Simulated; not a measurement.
# SiGeH₆ (singlet): inputs that go wrong

3 inputs are run for SiGeH₆ (singlet) as typed; the log has to tell whether the result can be used and what must change.

Computed with an electronic-structure code, Gaussian basis. Level: the settings change from run to run.

11 further runs of the same task are left out: 1 for a mislabelled method, 4 that didn't finish, 6 set aside as unsound or not needed.

## (1) What is computed

The geometry is a PBE0/def2-TZVP stationary point (not a proven minimum). No spin-orbit coupling is included. The filled d shell of Ge may be among the frozen orbitals whatever the setting's name suggests; the logs give the count.

8 atoms, charge 0, spin multiplicity 1.

Atoms are counted from 1 here; the program's logs count them from 0.

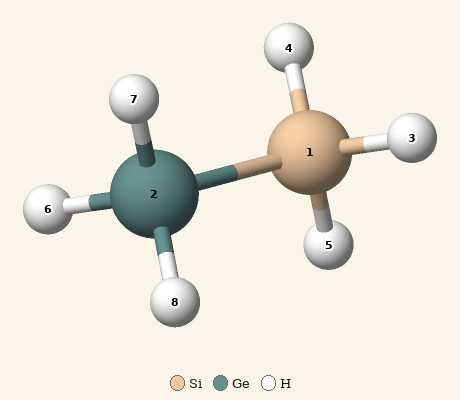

The structure; silicon light orange, germanium teal, hydrogen white; atoms are numbered from 1 in the order of the file.

Coordinates:

```
Si   -1.68691   -0.00567    0.00106
Ge    0.69239    0.00233   -0.00044
H    -2.20371    1.38847    0.00318
H    -2.19590   -0.70687    1.20934
H    -2.19744   -0.70377   -1.20837
H     1.23916   -1.43518   -0.00263
H     1.23269    0.72222    1.24665
H     1.23111    0.72541   -1.24636
```

## (2) Input 1

in.yaml

```yaml
crystal:
  periodic: [false, false, false]
  atoms:
    - {symbol: Si, position_ang: [-1.686914, -0.005672, 0.001062]}
    - {symbol: Ge, position_ang: [0.692386, 0.002328, -0.000436]}
    - {symbol: H, position_ang: [-2.203707, 1.388465, 0.003178]}
    - {symbol: H, position_ang: [-2.195902, -0.706874, 1.209344]}
    - {symbol: H, position_ang: [-2.197435, -0.703773, -1.208368]}
    - {symbol: H, position_ang: [1.239157, -1.435180, -0.002627]}
    - {symbol: H, position_ang: [1.232689, 0.722216, 1.246651]}
    - {symbol: H, position_ang: [1.231109, 0.725414, -1.246356]}
basis:
  gaussian: {orbitals: 6-31G}
correlation: {active_space: {window: {electrons: 2, orbitals: 2}, states: [{multiplicity: 1, irrep: T2g, weights: [1]}]}}
```

Command:

```sh
$ dft run in.yaml --threads 1 --pin off --events-out ev --progress --plain --max-ram 2393MiB
```

Standard output:

```text
Functional definition: HF
  name "HF"
  cite "Fock, Z. Phys. 61, 126 (1930) doi:10.1007/BF01340294"
  parent pbe
  exchange = exact_x
  correlation = 0
1075 factors; integrals over basis functions are off by at most 1.4e-7 eV
mean field evaluation 1: about -64418.4746 eV, gradient 1.1e1 eV
mean field evaluation 2: about -64418.5497 eV, gradient 1.1e1 eV
mean field evaluation 4: about -64419.1368 eV, gradient 1.6e0 eV
mean field evaluation 8: about -64419.1401 eV, gradient 8.7e-5 eV
mean field -64419.14007866 eV, -2367.3597330294 hartree, gradient 2.8e-6 eV, S^2 0.000000; 0 other end points of the search recorded, 0 dependent functions left out
reference -64419.14007866 eV, -2367.3597330294 hartree; 26, 26 occupied and 28, 28 virtual orbitals, 1075 factors
Error: the irrep T2g is not accepted for these orbitals, which take A', A'', or 1 to 2
```

Run time: 0.87 s. Hardware: 1 thread of Arm Neoverse V2, shared host.

**Diagnosis.** The run stopped with an error. The symmetry label isn't in the molecule's group. To mend it, name an irrep that the log lists.

## (3) Input 2

in.yaml

```yaml
crystal:
  periodic: [false, false, false]
  atoms:
    - {symbol: Si, position_ang: [-1.686914, -0.005672, 0.001062]}
    - {symbol: Ge, position_ang: [0.692386, 0.002328, -0.000436]}
    - {symbol: H, position_ang: [-2.203707, 1.388465, 0.003178]}
    - {symbol: H, position_ang: [-2.195902, -0.706874, 1.209344]}
    - {symbol: H, position_ang: [-2.197435, -0.703773, -1.208368]}
    - {symbol: H, position_ang: [1.239157, -1.435180, -0.002627]}
    - {symbol: H, position_ang: [1.232689, 0.722216, 1.246651]}
    - {symbol: H, position_ang: [1.231109, 0.725414, -1.246356]}
basis:
  gaussian: {orbitals: STO-3G}
hamiltonian: {xc: pbe}
correlation: {method: sc_nevpt2, electrons: valence, active_space: {window: {electrons: 2, orbitals: 2}}}
accuracy: high
```

Launched as before.

Standard output:

```text
Error: invalid value for `correlation.active_space`: it starts from restricted Hartree–Fock orbitals; set hamiltonian.xc: hf without magnetization.spin_polarized
```

Run time: 0.03 s. Hardware: 1 thread of Arm Neoverse V2, shared host.

What is wrong: The run was refused. An active space is asked on a functional's orbitals. Fix: start from Hartree-Fock.

## (4) Input 3

in.yaml

```yaml
crystal:
  periodic: [false, false, false]
  atoms:
    - {symbol: Si, position_ang: [-1.686914, -0.005672, 0.001062]}
    - {symbol: Ge, position_ang: [0.692386, 0.002328, -0.000436]}
    - {symbol: H, position_ang: [-2.203707, 1.388465, 0.003178]}
    - {symbol: H, position_ang: [-2.195902, -0.706874, 1.209344]}
    - {symbol: H, position_ang: [-2.197435, -0.703773, -1.208368]}
    - {symbol: H, position_ang: [1.239157, -1.435180, -0.002627]}
    - {symbol: H, position_ang: [1.232689, 0.722216, 1.246651]}
    - {symbol: H, position_ang: [1.231109, 0.725414, -1.246356]}
basis:
  gaussian: {orbitals: 6-31G}
magnetization: {spin_polarized: true, initial_magnetization: 8}
correlation: {method: bccd, electrons: valence}
```

Launched as before.

Standard output, cut to the lines that bear on the results:

```text
Functional definition: HF
  name "HF"
  cite "Fock, Z. Phys. 61, 126 (1930) doi:10.1007/BF01340294"
  parent pbe
[...]
582 factors; integrals over basis functions are off by at most 4.2e-4 eV
[...]
a density is far from that of the atoms, so the factors are made again for it
649 factors; integrals over basis functions are off by at most 3.7e-4 eV
[...]
mean field -64388.54380268 eV, -2366.2353406258 hartree, gradient 4.8e-6 eV, S^2 20.011709; 24 other end points of the search recorded, 0 dependent functions left out
determinant -64388.54380268 eV, -2366.2353406258 hartree, with singles and doubles -64395.99847966 eV, -2366.5092949519 hartree
determinant -64388.51209555 eV, -2366.2341754103 hartree, with singles and doubles -64396.00686485 eV, -2366.5096031022 hartree
[...]
determinant -64386.05368827 eV, -2366.1438306092 hartree, with singles and doubles -64393.98221311 eV, -2366.4351985231 hartree
determinant -64385.86457231 eV, -2366.1368807259 hartree, with singles and doubles -64393.62157400 eV, -2366.4219452800 hartree
determinant -64388.54380268 eV, -2366.2353406258 hartree, with singles and doubles -64395.99659561 eV, -2366.5092257146 hartree
determinant -64388.51209555 eV, -2366.2341754103 hartree, with singles and doubles -64396.00378513 eV, -2366.5094899245 hartree
14 core orbitals not correlated: weight in the atoms' cores, before any rotation towards them, 1.000 or more for the frozen orbitals, at most 0.000 for the correlated occupied ones
reference -64388.54380268 eV, -2366.2353406258 hartree; 16, 8 occupied and 24, 32 virtual orbitals, 649 factors
second order -6.75115250 eV of doubles, -0.00000000 eV of singles
cycle   1  -7.44443201 eV  change    8.4e-3 eV  update   1.5e-2
[...]
cycle  11  -7.43132634 eV  change    1.9e-5 eV  update   2.7e-5
Total energy: -64395.97512902 eV, -2366.5084368318 hartree
```

It took 63 s on 1 thread of Arm Neoverse V2, shared host.

Diagnosis: The run converged, which proves nothing about the input. Far too many unpaired electrons are asked for. Its energy belongs to the state of multiplicity 9, not to the singlet that was meant. Fix: set initial_magnetization to that of the wanted state.

## (5) How the runs ended

```csv
input,level,ended,cause,time
1,"CASSCF(2,2)/6-31G",stopped by an error,the symmetry label isn't in the molecule's group,0.87 s
2,"NEVPT2(2,2)/STO-3G",refused,an active space is asked on a functional's orbitals,0.03 s
3,BCCD on UHF/6-31G,converged,far too many unpaired electrons are asked for,63 s
```

1 stopped by an error, 1 refused, 1 converged. The input that converges on a wrong geometry or spin is the dangerous one: no error points at it, so geometry and ⟨S²⟩ have to be checked.
